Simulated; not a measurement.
**BeS: single-point calculation**

BeS (P6₃/mmc, 4 atoms in the cell), computed with DFT, PBEsol, plane waves, PAW, no spin polarisation.

The structure was made by swapping elements on the sites of another compound; it need not be a known phase.

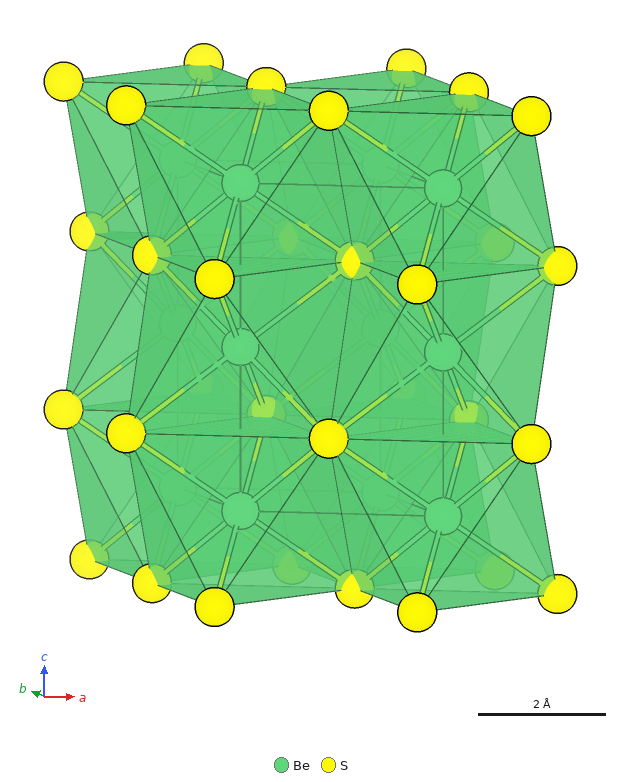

The structure (polyhedral view of the cell of the calculation, seen slightly off an axis; polyhedra are completed across the faces of the cell).

## Input
```yaml
crystal:
  lattice:
    - [3.2712914012, 0.0, 0.0]
    - [-1.6356457006, 2.8330214566, 0.0]
    - [0.0, 0.0, 5.2070466303]
  atoms:
    - { symbol: Be, position: [0.0, 0.0, 0.5] }
    - { symbol: Be, position: [0.0, 0.0, 0.0] }
    - { symbol: S, position: [0.3333333333, 0.6666666667, 0.25] }
    - { symbol: S, position: [0.6666666667, 0.3333333333, 0.75] }
basis:
  ecutwfc: "300 eV"
  ecutrho_ratio: 4
kpoints:
  mp_grid: { grid: [12, 12, 6] }
hamiltonian:
  xc: pbesol
scf:
  occupations: { method: gaussian, width: 0.02 }
output:
  forces: true
  eigenvalues: true
  stress: true
accuracy: medium
```

Hardware: 1 thread of Arm Neoverse V1, 24 GiB of memory available, shared host.

Command:
```bash
dft run input.yaml --threads 1 --pin off --max-ram 2560MiB --backend cpu --events-out ev --progress --plain --runs-dir out
```

## Output
```
Warning: basis.ecutwfc = 300 eV is below the records' recommended 420 eV, and the density's cutoff is lower with it unless basis.ecutrho_ratio is high enough to keep the records' density cutoff: compare with a run at a higher cutoff
Warning: basis.ecutrho_ratio = 4 (ecutrho = 1200 eV) is below the records' recommended 1680 eV
Engine: dft, aarch64-unknown-linux-gnu
Pseudopotentials: kind: paw
Pseudopotential: Be, paw, valence charge 2, recommended cutoff 420 eV (normal), Be.paw
Pseudopotential: S, paw, valence charge 6, recommended cutoff 420 eV (normal), S.paw
Functional definition: PBEsol
  exchange = pbesol_x
  correlation = pbesol_c
Crystal: 4 atoms, lattice volume = 48.257 Å³
Basis set: ecut = 300 eV, 579 PW (Γ), exchange–correlation on 40×40×60 points (8 copies of the dense FFT grid, shifted against one another)
Bands: 12, of which v1, the nominal top of the filled ones, is band 8 counted from 1 (7 counted from 0)
Symmetry: 24 space group operations
Space group: P63/mmc (ITA 194), of the structure as read, at distance tolerance 3.6e-5 Å
k-points: 76 of 864
Non-local potential: Be, projectors of the file, l = 0: 2, l = 1: 2, l = 2: 1
Non-local potential: S, projectors of the file, l = 0: 2, l = 1: 2, l = 2: 2
PAW form: soft (Blöchl's): semilocal exchange-correlation on the pseudo side does not see the compensation charge
PAW frozen core: Be, regenerated for the run's functional, and the local potential with it (the file was generated under x = pbe(κ = 0.804, μ = 0.2195149727645171), c = pbe(β = 0.06672455060314922))
PAW frozen core: S, regenerated for the run's functional, and the local potential with it (the file was generated under x = pbe(κ = 0.804, μ = 0.2195149727645171), c = pbe(β = 0.06672455060314922))
PAW one-centre angular grid: Be, 110 points (default); XC on 64 Gauss nodes
PAW one-centre angular grid: S, 110 points (default); XC on 64 Gauss nodes
Initial density: superposition of atomic densities (neutral atoms: chi_scale 0, normalization atom), corrected by the library's trained network
Initial wavefunctions: pseudopotential atomic-orbital guess
Functional: x = pbesol(κ = 0.804, μ = 0.12345679012345678), c = pbesol(β = 0.046)
SCF iter   1: F=—  HF=-1953.047458 eV  |F-HF|=—  |Δ(HF+E_count)|=         —  Δρ=3.21e-3  dr2=5.18e-3  ethr=1.77e-3  ⟨swp⟩=6.0  Hψ=6062  notcnv=0
preconditioner: auto → none  [insulator: Δε(μ)=1.363 eV  Ē_g=10.710 eV  σ=0.020 eV  W_gap=1.00  n_scr=8 (ndim 8)  ℏωp=21.4 eV  f_vac=0.000  D(μ)=0.00/eV (n_scr^D=0)  ε∞_Penn≈5.0]
SCF iter   2: F=—  HF=-1953.046094 eV  |F-HF|=—  |Δ(HF+E_count)|=   1.36e-3  Δρ=1.17e-3  dr2=4.20e-4  ethr=3.24e-5  ⟨swp⟩=2.7  Hψ=2408  notcnv=0
SCF iter   3: F=—  HF=-1953.046339 eV  |F-HF|=—  |Δ(HF+E_count)|=   2.45e-4  Δρ=3.65e-4  dr2=3.33e-5  ethr=2.62e-6  ⟨swp⟩=1.0  Hψ=920  notcnv=0
SCF iter   4: F=—  HF=-1953.046572 eV  |F-HF|=—  |Δ(HF+E_count)|=   2.33e-4  Δρ=4.54e-5  dr2=3.52e-7  ethr=2.08e-7  ⟨swp⟩=2.0  Hψ=1520  notcnv=0
iter 5 did not close the SCF: its close was put off for the readings that it lacked (scf_convergence_deferred on its scf_iter line)
SCF iter   5: F=-1953.046573 eV  HF=-1953.046573 eV  |F-HF|=1.37e-9  |Δ(HF+E_count)|=   3.17e-7  Δρ=3.03e-6  dr2=3.12e-9  ethr=2.20e-9  ⟨swp⟩=2.2  Hψ=1538  notcnv=0
SCF iter   6: F=-1953.046573 eV  HF=-1953.046573 eV  |F-HF|=2.41e-11  |Δ(HF+E_count)|=  9.35e-10  Δρ=3.90e-7  dr2=2.29e-11  ethr=1.95e-11  ⟨swp⟩=1.5  Hψ=2738  notcnv=0
SCF 1 converged in 6 iterations: F = -1953.046573 eV  dr2 = 2.29e-11
  greatest PAW one-centre occupation: 0.858 electrons in one spin orbital (limit 2), on the S atom at site 3 (counted from 0), in its partial waves of l = 0
```

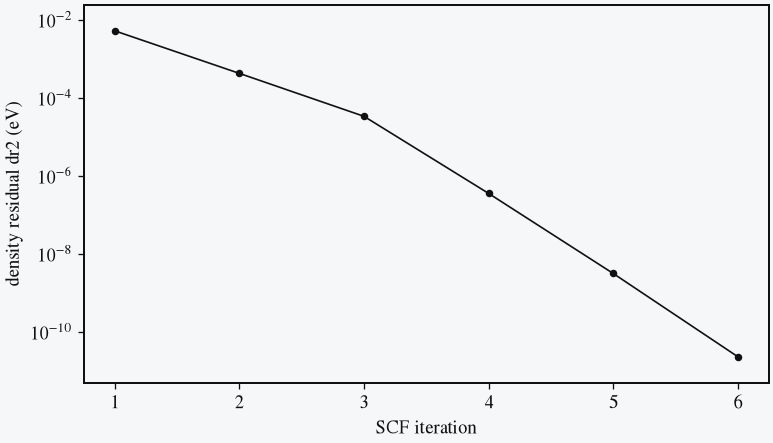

Convergence of the self-consistent field: density residual dr2 against the SCF iteration. The residual falls at every step.

```
SCF converged after 6 iterations
Free energy (F): -1953.046573 eV
Harris-Foulkes:  -1953.046573 eV  (|F-HF|=2.41e-11)
Internal energy: -1953.046573 eV  (E = F + TS)
E sigma→0 (E₀):  -1953.046573 eV
Fermi energy:    9.101012 eV
--- Per-component energies (eV) ---
  E_band       = 37.181166
  E_kinetic    = 256.228849
  E_local      = -150.357852  (includes V_loc(G=0)·N_el)
  E_nonlocal   = 64.863608
  E_hartree    = 48.681098
  E_xc         = -233.042291
  E_vxc        = -218.619609  (∫ρ·V_xc dr)
  E_paw        = -1282.431490  (= ΣΔE_a)
  E_vpaw       = -12.296013  (= ΣTr[D̂ρ^β])
  E_aug_tail   = -0.000002  (compensation charges beyond the density's cutoff)
  E_ewald      = -657.131454
  E_core_change = 0.142961  (= ΣΔE_core)
  E_smearing   = -0.000000  (= −TS)
  E_closure    = -0.000000  (closes the sum)
  Σ components = -1953.046573   (vs F -1953.046573, Δ=0.00e0)
--- Forces (eV/Å), atoms counted from 1 ---
  atom   1  Be     0.00000000     0.00000000     0.00000000
  atom   2  Be     0.00000000    -0.00000000    -0.00000000
  atom   3  S      0.00000000     0.00000000     0.00000000
  atom   4  S      0.00000000    -0.00000000     0.00000000
  max |Σ_I F_I| component: 3.70e-17 eV/Å
--- Stress (GPa, compression-positive) ---
        0.009190       0.000000       0.000000
        0.000000       0.009190       0.000000
        0.000000       0.000000       0.020802
  P = ⅓ Tr σ = 0.0131 GPa (0.131 kbar)
--- Band table (eV; the first three rows and the last of 76) ---
  k-point 0: bands = ["-7.0796", "-4.6004", "0.9272", "7.5639", "7.5639", "7.5985", "7.5985", "8.4012", "11.8047", "13.4016", "14.0938", "14.0938"]
  k-point 1: bands = ["-6.9685", "-4.8791", "1.4207", "7.5890", "7.5890", "7.6183", "7.6183", "7.6747", "11.9186", "13.4822", "13.8885", "13.8885"]
  k-point 2: bands = ["-6.6436", "-5.4910", "2.6640", "6.0852", "7.6407", "7.6407", "7.6574", "7.6574", "12.2439", "13.2474", "13.5601", "13.5601"]
  k-point 75: bands = ["-3.8897", "-3.8897", "2.0946", "2.0946", "2.1437", "2.1437", "7.6202", "7.6202", "12.1838", "12.1838", "12.9169", "12.9169"]
```

## Summary

| quantity | value |
| --- | --- |
| outcome | converged |
| space group (tolerance 0.01 Å) | P6₃/mmc (194) |
| electrons treated | 16 |
| free energy | −1953.0466 eV |
| Fermi energy | 9.101 eV |
| gap on the k-point mesh | 1.40 eV |
| pressure | 0.01 GPa |
| largest force (length of the vector) | under 0.001 eV/Å |
| wall time | 1.8 s |
| peak memory | 0.29 GiB |

Settings chosen away from the usual ones: basis.ecutrho_ratio set to 4; accuracy set to medium; basis.ecutwfc set to 300 eV (from 420). These settings are looser than, or depart from, a standard set-up, so the numbers are not reference values for this system. The program warns: the cutoff is below the recommended one.
